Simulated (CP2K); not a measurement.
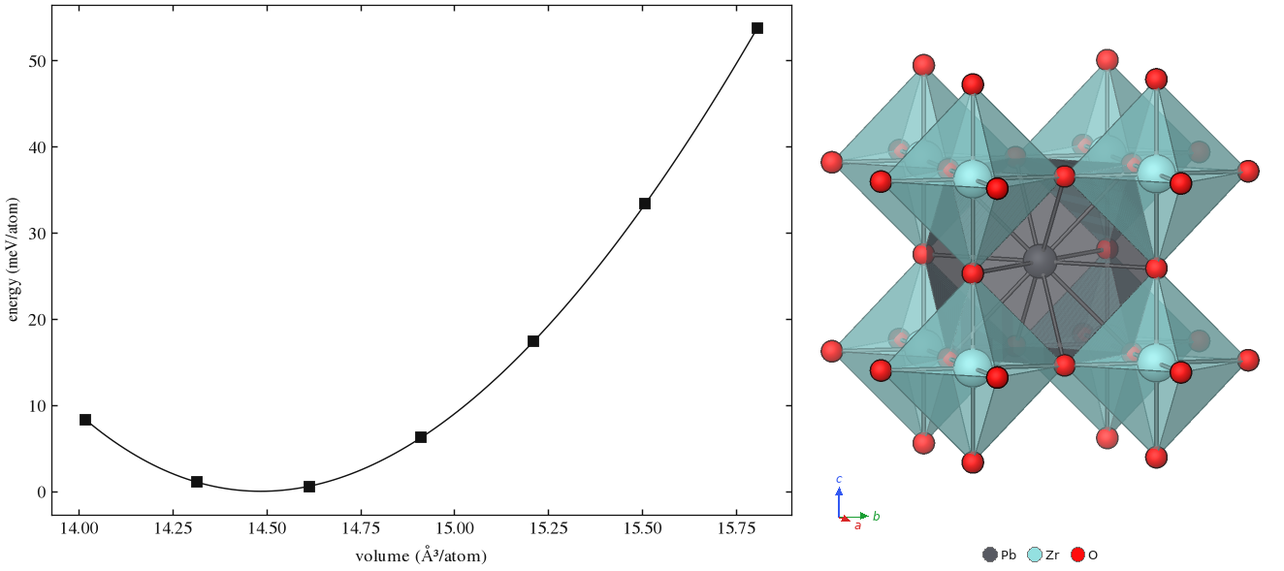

The picture above shows the energy against volume for ZrPbO₃, space group Pm-3m (No. 221). The conventional cell is drawn beside the plot.

The given structure:
```xyz
5
Lattice="4.2089 0.0000 0.0000 0.0000 4.2089 0.0000 0.0000 0.0000 4.2089" Properties=species:S:1:pos:R:3 pbc="T T T"
Pb    2.1045    2.1045    2.1045
Zr    0.0000    0.0000    0.0000
O     0.0000    2.1045    0.0000
O     0.0000    0.0000    2.1045
O     2.1045    0.0000    0.0000
```

Method: DFT in Gaussian orbitals with a plane-wave density, no spin polarisation; energies at scaled volumes of the given cell, shape and fractions fixed, counted from the fit's minimum, third-order Birch-Murnaghan fit (CP2K 2026.2). Level: PBEsol.

k mesh 6×6×6; occupations Fermi–Dirac; smearing width 0.05 eV; potentials GTH PBE with UZH TZVP basis; density cutoff 8163 eV; program settings ngrids 4, basis sets Pb TZVP-MOLOPT-PBE-GTH-q4, basis sets Zr TZVP-MOLOPT-PBE-GTH-q12, basis sets O TZVP-MOLOPT-PBE-GTH-q6, cutoff ry 600 Ry.

From this curve and the settings, what does the calculation give for the pressure at the same points?

The pressure falls from 5.89 GPa at volume 14.02 Å³/atom to −12.05 GPa at 15.81 Å³/atom, and changes sign near 14.49 Å³/atom.

| volume (Å³/atom) | pressure (GPa) |
| --- | --- |
| 14.02 | 5.89 |
| 14.32 | 2.01 |
| 14.61 | −1.46 |
| 14.91 | −4.56 |
| 15.21 | −7.34 |
| 15.51 | −9.83 |
| 15.81 | −12.05 |

Caveats: spin-orbit coupling left out, heavy elements.

Run time: the PBEsol equation of state behind this (5 atoms in its input) needed 3.1 min on 2 threads of Intel Xeon 6975P-C (Granite Rapids). The host was shared, so the time is rough.
